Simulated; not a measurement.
# Phonons of CsH, coloured by their Grüneisen parameters

CsH (space group Fm3̄m, No. 225); a = 6.252 Å. Phonons computed with PBEsol from force constants that density-functional perturbation theory gave on 4 × 4 × 4 wavevectors (a plane-wave cutoff of 420 eV and 8 × 8 × 8 k-points).

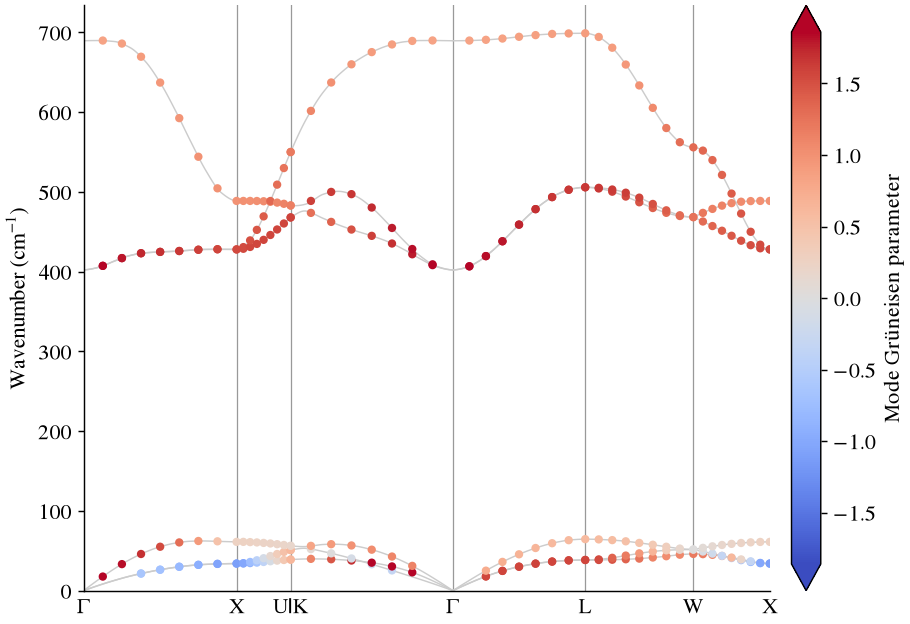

The Grüneisen parameter of a mode, −d ln ω / d ln V, tells how its frequency responds to a change of volume; here it comes from phonons at 98.5 and 101.5 % of the volume. Apart from Γ itself it runs on this path from −1.11 (at X, 33.9 cm⁻¹) to 2.02 (between Γ and K, about 25 % of the way from Γ, 22.9 cm⁻¹). 13 % of the points are negative: these modes stiffen as the crystal expands, and where they dominate, at low temperature, they can make it contract on heating.

Cost of the run (DFPT phonons, PBEsol, CsH, 2 atoms, k-mesh 8×8×8, cutoff 420 eV, q-mesh 4×4×4): 1.7 min of wall time on 2 threads of Arm Neoverse V2, shared host.
